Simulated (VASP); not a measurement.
## TiO₂: single-point calculation

TiO₂ (R-3m, 3 atoms in the cell), computed with Kohn-Sham DFT of a periodic cell, PBEsol, VASP PAW PBE potentials, recommended, no spin polarisation (VASP 6.6.1).

The structure derives from a Materials Project entry.

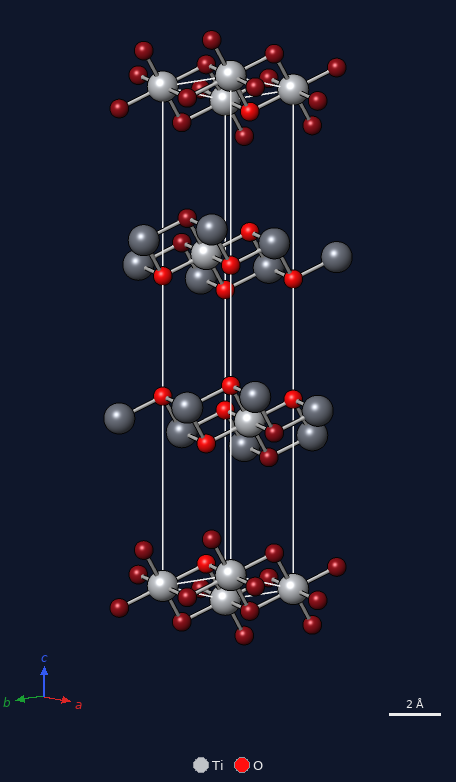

*The structure (ball-and-stick view of the cell 3 times as large as that of the calculation, set on its symmetry axes, seen at an oblique angle; neighbours outside the cell are drawn fainter).*

Near neighbours in the crystal (not all of them lie inside the picture): Ti has 6 O at 1.98 Å; O has 3 Ti at 1.98 Å.

INCAR:
```
SYSTEM = TiO2
  PREC = Accurate
  ENCUT = 520
  EDIFF = 1E-7
  ISMEAR = -1
  SIGMA = 0.02
  LREAL = .False.
  LASPH = .True.
  NELM = 100
  ALGO = Normal
  ISIF = 2
  LWAVE = .False.
  LCHARG = .True.
  GGA = PS
  LELF = .True.
  LVHAR = .True.
  NBANDS = 19
```

KPOINTS:
```
regular mesh
0
Gamma
  9 9 9
  0 0 0
```

POSCAR:
```
TiO2
1.0
    1.4973310000      0.8644850000      6.9815440000
   -1.4973310000      0.8644850000      6.9815440000
    0.0000000000     -1.7289690000      6.9815440000
Ti O
1 2
Direct
    0.0000000000      0.0000000000      0.0000000000
    0.6204670000      0.6204670000      0.6204670000
    0.3795330000      0.3795330000      0.3795330000
```

Hardware: 1 thread of Intel Xeon (Granite Rapids), 64 GiB of memory available, shared host.

Run as:
```bash
cat potpaw_PBE.64/Ti_sv/POTCAR potpaw_PBE.64/O/POTCAR > POTCAR
mpirun -np 1 vasp_std > vasp.out
```

OSZICAR:
```
N       E                     dE             d eps       ncg     rms          rms(c)
DAV:   1     0.266542756517E+03    0.26654E+03   -0.12595E+04  3230   0.131E+03
DAV:   2    -0.912408053918E+01   -0.27567E+03   -0.26322E+03  3796   0.376E+02
DAV:   3    -0.343959350491E+02   -0.25272E+02   -0.25080E+02  3880   0.124E+02
DAV:   4    -0.355619216983E+02   -0.11660E+01   -0.11643E+01  4846   0.237E+01
DAV:   5    -0.355826622595E+02   -0.20741E-01   -0.20738E-01  3803   0.303E+00    0.217E+01
DAV:   6    -0.284680562277E+02    0.71146E+01   -0.40688E+01  3830   0.749E+01    0.965E+00
DAV:   7    -0.278432199834E+02    0.62484E+00   -0.11268E+01  3575   0.302E+01    0.701E+00
DAV:   8    -0.276497057794E+02    0.19351E+00   -0.15635E+00  3302   0.146E+01    0.182E+00
DAV:   9    -0.276659947140E+02   -0.16289E-01   -0.14585E-01  4136   0.309E+00    0.182E+00
DAV:  10    -0.276336662234E+02    0.32328E-01   -0.88036E-02  3458   0.337E+00    0.709E-01
DAV:  11    -0.276310057406E+02    0.26605E-02   -0.21056E-02  3555   0.160E+00    0.138E-01
DAV:  12    -0.276312725457E+02   -0.26681E-03   -0.33543E-03  3263   0.763E-01    0.139E-01
DAV:  13    -0.276312391947E+02    0.33351E-04   -0.74464E-04  3246   0.231E-01    0.356E-02
DAV:  14    -0.276312295958E+02    0.95989E-05   -0.16213E-04  3795   0.126E-01    0.430E-02
DAV:  15    -0.276312125013E+02    0.17095E-04   -0.97864E-05  3287   0.117E-01    0.769E-03
DAV:  16    -0.276312120189E+02    0.48234E-06   -0.63684E-06  3873   0.259E-02    0.292E-03
DAV:  17    -0.276312119002E+02    0.11874E-06   -0.48877E-07  3508   0.609E-03    0.127E-03
DAV:  18    -0.276312119139E+02   -0.13727E-07   -0.40279E-08  2278   0.216E-03
   1 F= -.27631212E+02 E0= -.27631212E+02  d E =-.193899E-11
```

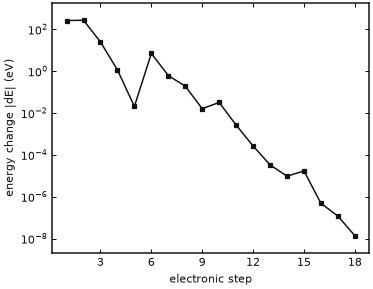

*Convergence of the self-consistent field: energy change |dE| against the electronic step.*

It takes 18 electronic steps. The density is held fixed in the first few steps, and dE rises again when its update begins.

Parts of OUTCAR:
```
SYSTEM = TiO2
   PREC = Accurate
   ENCUT = 520
   EDIFF = 1E-7
   ISMEAR = -1
   LREAL = .False.
   LASPH = .True.
   NELM = 100
   ISIF = 2
   GGA = PS

 ion  position               nearest neighbor table
   1  0.000  0.000  0.000-   2 1.98   2 1.98   3 1.98   3 1.98   2 1.98   3 1.98
   2  0.620  0.620  0.620-   1 1.98   1 1.98   1 1.98
   3  0.380  0.380  0.380-   1 1.98   1 1.98   1 1.98

  LATTYP: Found a trigonal (rhomboedric) cell.
 ALAT       =     7.1924468064
 COS(alpha) =     0.9133212835

  Lattice vectors:

 A1 = (   1.4973310000,   0.8644850000,   6.9815440000)
 A2 = (  -1.4973310000,   0.8644850000,   6.9815440000)
 A3 = (   0.0000000000,  -1.7289690000,   6.9815440000)

Analysis of symmetry for initial positions (statically):
=====================================================================
 Subroutine PRICEL returns:
 Original cell was already a primitive cell.

 Routine SETGRP: Setting up the symmetry group for a
 trigonal (rhombohedral) supercell.

 Subroutine GETGRP returns: Found 12 space group operations
 (whereof 12 operations were pure point group operations)
 out of a pool of 12 trial point group operations.

The static configuration has the point symmetry D_3d.

Analysis of symmetry for dynamics (positions and initial velocities):
=====================================================================
 Subroutine PRICEL returns:
 Original cell was already a primitive cell.

 Routine SETGRP: Setting up the symmetry group for a
 trigonal (rhombohedral) supercell.

 Subroutine GETGRP returns: Found 12 space group operations
 (whereof 12 operations were pure point group operations)
 out of a pool of 12 trial point group operations.

The dynamic configuration has the point symmetry D_3d.

 Subroutine INISYM returns: Found 12 space group operations
 (whereof 12 operations are pure point group operations),
 and found     1 'primitive' translations

----------------------------------------------------------------------------------------

                                     Primitive cell

  volume of cell :      54.2223

  direct lattice vectors                    reciprocal lattice vectors
     1.497331000  0.864485000  6.981544000     0.333927502  0.192793086  0.047744921
    -1.497331000  0.864485000  6.981544000    -0.333927502  0.192793086  0.047744921
     0.000000000 -1.728969000  6.981544000     0.000000000 -0.385586172  0.047744949

  length of vectors
     7.192446806  7.192446806  7.192446762     0.388530987  0.388530987  0.388530920

  position of ions in fractional coordinates (direct lattice)
     0.000000000  0.000000000  0.000000000
     0.620467000  0.620467000  0.620467000
     0.379533000  0.379533000  0.379533000

  ion indices of the primitive-cell ions
   primitive index   ion index
                 1           1
                 2           2
                 3           3

----------------------------------------------------------------------------------------

 KPOINTS: regular mesh

Automatic generation of k-mesh.
 Grid dimensions read from file:
 generate k-points for:    9    9    9

 Generating k-lattice:

  Cartesian coordinates                     Fractional coordinates (reciprocal lattice)
     0.037103056  0.021421454  0.005304991     0.111111111  0.000000000  0.000000000
    -0.037103056  0.021421454  0.005304991     0.000000000  0.111111111  0.000000000
     0.000000000 -0.042842908  0.005304994     0.000000000  0.000000000  0.111111111

  Length of vectors
     0.043170110  0.043170110  0.043170102

  Shift w.r.t. Gamma in fractional coordinates (k-lattice)
     0.000000000  0.000000000  0.000000000

 Subroutine IBZKPT returns following result:
 ===========================================

 Found     85 irreducible k-points:

 Following reciprocal coordinates:
            Coordinates               Weight
  0.000000  0.000000  0.000000      1.000000
  0.111111  0.000000 -0.000000      6.000000
  0.222222  0.000000  0.000000      6.000000
  0.333333  0.000000 -0.000000      6.000000
  0.444444  0.000000  0.000000      6.000000
  0.111111  0.111111 -0.000000      6.000000
  0.222222  0.111111  0.000000     12.000000
  0.333333  0.111111 -0.000000     12.000000
  0.444444  0.111111  0.000000     12.000000
 -0.444444  0.111111 -0.000000     12.000000
 -0.333333  0.111111  0.000000     12.000000
 -0.222222  0.111111 -0.000000     12.000000
 -0.111111  0.111111  0.000000      6.000000
  0.222222  0.222222  0.000000      6.000000
  0.333333  0.222222  0.000000     12.000000
  0.444444  0.222222  0.000000     12.000000
 -0.444444  0.222222 -0.000000     12.000000
 -0.333333  0.222222  0.000000     12.000000
 -0.222222  0.222222  0.000000      6.000000
  0.333333  0.333333 -0.000000      6.000000
  0.444444  0.333333 -0.000000     12.000000
 -0.444444  0.333333 -0.000000     12.000000
 -0.333333  0.333333  0.000000      6.000000
  0.444444  0.444444  0.000000      6.000000
 [... further k-points ...]
   k-points           NKPTS =     85   k-points in BZ     NKDIM =     85   number of bands    NBANDS=     19
   number of dos      NEDOS =    301   number of ions     NIONS =      3
   total plane-waves  NPLWV = 157464
   dimension x,y,z NGX =    54 NGY =   54 NGZ =   54
   dimension x,y,z NGXF=   108 NGYF=  108 NGZF=  108
   ions per type =               1   2
   NGX,Y,Z   is equivalent  to a cutoff of  12.48, 12.48, 12.48 a.u.
   NGXF,Y,Z  is equivalent  to a cutoff of  24.96, 24.96, 24.96 a.u.
 SYSTEM =  TiO2
   PREC   = accura    normal or accurate (medium, high low for compatibility)
   ISTART =      0    job   : 0-new  1-cont  2-samecut
   ICHARG =      2    charge: 1-file 2-atom 10-const
   ISPIN  =      1    spin polarized calculation?
   LNONCOLLINEAR =      F non collinear calculations
   LSORBIT =      F    spin-orbit coupling
   LASPH  =      T    aspherical Exc in radial PAW
   ENCUT  =  520.0 eV  38.22 Ry    6.18 a.u.  13.37 13.37 13.37*2*pi/ulx,y,z
   NELM   =    100;   NELMIN=  2; NELMDL= -5     # of ELM steps
   EDIFF  = 0.1E-06   stopping-criterion for ELM
   LREAL  =      F    real-space projection
   EDIFFG = 0.1E-05   stopping-criterion for IOM
   NSW    =      0    number of steps for IOM
   IBRION =     -1    ionic relax: 0-MD 1-quasi-New 2-CG
   NFREE  =      0    steps in history (QN), initial steepest desc. (CG)
   ISIF   =      2    stress and relaxation
   ISYM   =      2    0-nonsym 1-usesym 2-fastsym
   POTIM  = 0.5000    time-step for ionic-motion
   TEBEG  =    0.0;   TEEND  =   0.0 temperature during run
   PSTRESS=    0.0 pullay stress
   NELECT =      24.0000    total number of electrons
   NUPDOWN=      -1.0000    fix difference up-down
   EMIN   =  10.00;   EMAX   =-10.00  energy-range for DOS
   EFERMI =   0.00;   METHOD = LEGACY
   ISMEAR =    -1;   SIGMA  =   0.02  broadening in eV -4-tet -1-fermi 0-gaus
   EFERMI_NEDOS =   21; number of points for ismear=-14 and -15
   IALGO  =     38    algorithm
   IMIX   =      4    mixing-type and parameters
     AMIX     =   0.40;   BMIX     =  1.00
     AMIX_MAG =   1.60;   BMIX_MAG =  1.00
  volume/ion in A,a.u.               =      18.07       121.97
  Fermi-wavevector in a.u.,A,eV,Ry     =   1.247630  2.357680 21.178580  1.556582
  Thomas-Fermi vector in A             =   2.381754
   LORBIT       =      0    0 simple, 1 ext, 2 COOP (PROOUT), +10 PAW based schemes
   GGA     = PS    functional components
   LHFCALC =     F    Hartree Fock is set to
   AEXX    =    0.0000 exact exchange contribution
   IVDW    =     0    specifies the selected vdW correction
   LEPSILON=     F    determine dielectric tensor
   LRPA    =     F    only Hartree local field effects (RPA)
 non-spin polarized calculation
  energy-cutoff  :      520.00
  volume of cell :       54.22
 maximum number of plane-waves:      1507
 NGX is ok and might be reduce to    54
   NGX = 27   NGY = 27   NGZ = 27

 number of electron      24.0000006 magnetization

 Free energy of the ion-electron system (eV)
  ---------------------------------------------------
  ext. energy  EPLUGINS =         0.00000000
  ---------------------------------------------------
  free energy    TOTEN  =       -27.63121191 eV

  energy without entropy =      -27.63121191  energy(sigma->0) =      -27.63121191

 E-fermi :  -0.7169     XC(G=0):  -7.7385     alpha+bet : -7.9429

 val. band max:       -1.2192564966   @ k =  -0.1111   0.2222   0.1111
 cond. band min:       1.4605433615   @ k =   0.0000   0.0000   0.0000
 fundamental gap:      2.6797998581
 Fermi energy:        -0.7168570899

 k-point     1 :       0.0000    0.0000    0.0000
  band No.  band energies     occupation
      1     -57.3063      2.00000
      2     -33.6781      2.00000
      3     -33.3971      2.00000
      4     -33.3971      2.00000
      5     -18.5076      2.00000
      6     -16.7248      2.00000
      7      -4.8398      2.00000
      8      -4.8057      2.00000
      9      -4.8057      2.00000
     10      -1.8006      2.00000
     11      -1.3670      2.00000
     12      -1.3670      2.00000
     13       1.4605      0.00000
     14       1.4605      0.00000
     15       3.1695      0.00000
     16       5.6686      0.00000
     17       5.6686      0.00000
     18       5.9245      0.00000
     19       9.0720      0.00000

 k-point     2 :       0.1111    0.0000   -0.0000
  band No.  band energies     occupation
      1     -57.2980      2.00000
      2     -33.6633      2.00000
      3     -33.4677      2.00000
      4     -33.4103      2.00000
      5     -18.3488      2.00000
      6     -16.8055      2.00000
      7      -4.8809      2.00000
      8      -4.6799      2.00000
      9      -4.6687      2.00000
     10      -1.9876      2.00000
     11      -1.6285      2.00000
     12      -1.5426      2.00000
     13       1.6216      0.00000
     14       1.7415      0.00000
     15       3.1225      0.00000
     16       5.3012      0.00000
     17       5.5944      0.00000
     18       6.3036      0.00000
     19       9.5121      0.00000

 k-point     3 :       0.2222    0.0000    0.0000
  band No.  band energies     occupation
      1     -57.2770      2.00000
      2     -33.6500      2.00000
      3     -33.6183      2.00000
      4     -33.4437      2.00000
      5     -17.9544      2.00000
      6     -16.9914      2.00000
      7      -4.9564      2.00000
      8      -4.3714      2.00000
      9      -4.2627      2.00000
     10      -3.0538      2.00000
     11      -2.0947      2.00000
     12      -1.2300      2.00000
     13       1.8217      0.00000
     14       2.2244      0.00000
     15       2.9568      0.00000
     16       4.7932      0.00000
     17       5.4694      0.00000
     18       7.2561      0.00000
     19      10.3712      0.00000

 k-point     4 :       0.3333    0.0000   -0.0000
  band No.  band energies     occupation
      1     -57.2530      2.00000
      2     -33.8376      2.00000
      3     -33.5800      2.00000
      4     -33.4814      2.00000
      5     -17.6082      2.00000
      6     -17.0764      2.00000
      7      -5.1573      2.00000
      8      -4.1508      2.00000
      9      -4.0787      2.00000
     10      -3.1962      2.00000
     11      -2.3798      2.00000
     12      -1.3874      2.00000
     13       1.8758      0.00000
     14       2.4848      0.00000
     15       2.7145      0.00000
     16       4.7841      0.00000
     17       5.4631      0.00000
     18       8.5385      0.00000
     19      11.3166      0.00000

 k-point     5 :       0.4444    0.0000    0.0000
  band No.  band energies     occupation
      1     -57.2373      2.00000
      2     -33.9599      2.00000
      3     -33.5513      2.00000
      4     -33.5058      2.00000
      5     -17.5933      2.00000
      6     -16.9029      2.00000
      7      -5.6116      2.00000
      8      -3.9680      2.00000
      9      -3.8508      2.00000
     10      -2.8751      2.00000
     11      -2.4078      2.00000
     12      -1.7806      2.00000
     13       1.7480      0.00000
     14       2.5101      0.00000
     15       2.5853      0.00000
     16       5.0608      0.00000
     17       5.5443      0.00000
     18      10.0364      0.00000
     19      11.7131      0.00000

 [... the levels of 18 k-points are left out ...]

 k-point    24 :       0.4444    0.4444    0.0000
  band No.  band energies     occupation
      1     -57.2373      2.00000
      2     -33.9599      2.00000
      3     -33.5513      2.00000
      4     -33.5058      2.00000
      5     -17.5936      2.00000
      6     -16.9025      2.00000
      7      -5.6112      2.00000
      8      -3.9678      2.00000
      9      -3.8521      2.00000
     10      -2.8790      2.00000
     11      -2.4081      2.00000
     12      -1.7731      2.00000
     13       1.7486      0.00000
     14       2.5101      0.00000
     15       2.5848      0.00000
     16       5.0443      0.00000
     17       5.5448      0.00000
     18      10.3410      0.00000
     19      11.1277      0.00000

 [... further k-points ...]

------------------------ aborting loop because EDIFF is reached ----------------------------------------

  FORCE on cell =-STRESS in cart. coord.  units (eV):
  Direction    XX          YY          ZZ          XY          YZ          ZX
  --------------------------------------------------------------------------------------
  -------------------------------------------------------------------------------------
  Total       -1.5755686     -1.5755694     -0.8024191      0.0000000     -0.0000000      0.0000000
  in kB      -46.5554009    -46.5554236    -23.7101330      0.0000000     -0.0000011      0.0000000
  external PRESSURE =     -38.9403191 kB  Pullay stress =       0.0000000 kB

 VOLUME and BASIS-vectors are now :
 -----------------------------------------------------------------------------
  energy-cutoff  :      520.00
  volume of cell :       54.22
      direct lattice vectors                 reciprocal lattice vectors
     1.497331000  0.864485000  6.981544000     0.333927502  0.192793086  0.047744921
    -1.497331000  0.864485000  6.981544000    -0.333927502  0.192793086  0.047744921
     0.000000000 -1.728969000  6.981544000     0.000000000 -0.385586172  0.047744949

 POSITION                                       TOTAL-FORCE (eV/Angst)
 -----------------------------------------------------------------------------------
      0.00000      0.00000      0.00000         0.000000     -0.000000     -0.000000
      0.00000      0.00000     12.99545         0.000000      0.000000      0.385026
      0.00000      0.00000      7.94918         0.000000     -0.000000     -0.385026
 -----------------------------------------------------------------------------------
    total drift:                                0.000000      0.000000     -0.000000

  FREE ENERGIE OF THE ION-ELECTRON SYSTEM (eV)
  ---------------------------------------------------
  free  energy   TOTEN  =       -27.6312119139 eV

  energy  without entropy=      -27.6312119139  energy(sigma->0) =      -27.63121191
```

CONTCAR:
```
TiO2
   1.00000000000000
     1.4973310000000000    0.8644849999999999    6.9815440000000004
    -1.4973310000000000    0.8644849999999999    6.9815440000000004
     0.0000000000000000   -1.7289690000000000    6.9815440000000004
  Ti              O
     1     2
Direct
     0.0000000000000000    0.0000000000000000    0.0000000000000000
     0.6204669999999979    0.6204669999999979    0.6204669999999979
     0.3795330000000021    0.3795330000000021    0.3795330000000021

  0.00000000E+00  0.00000000E+00  0.00000000E+00
  0.00000000E+00  0.00000000E+00  0.00000000E+00
  0.00000000E+00  0.00000000E+00  0.00000000E+00
```

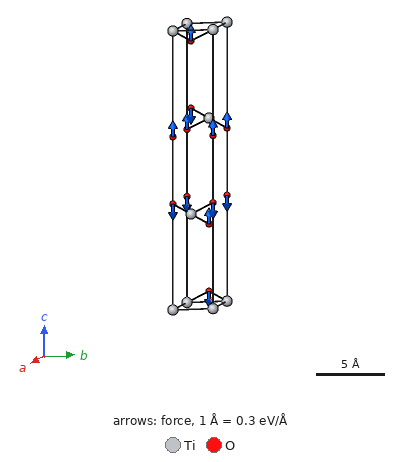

*Forces on the atoms as blue arrows (ball-and-stick view of the cell 3 times as large as that of the calculation, set on its symmetry axes, seen slightly off an axis).*

The largest act on O2, O3 (0.39 eV/Å). Atoms are counted from 1 in the order of the input and aren't labelled in the picture. The geometry is not a stationary point of this energy.

Key numbers:

| quantity | value |
| --- | --- |
| outcome | converged |
| space group (tolerance 0.01 Å) | R-3m (166) |
| electrons treated | 24 |
| free energy | −27.6312 eV |
| Fermi energy | −0.717 eV |
| gap on the k-point mesh | 2.68 eV |
| pressure | −3.89 GPa |
| largest force (length of the vector) | 0.385 eV/Å |
| wall time | 4.8 min |
| peak memory | 0.42 GiB |
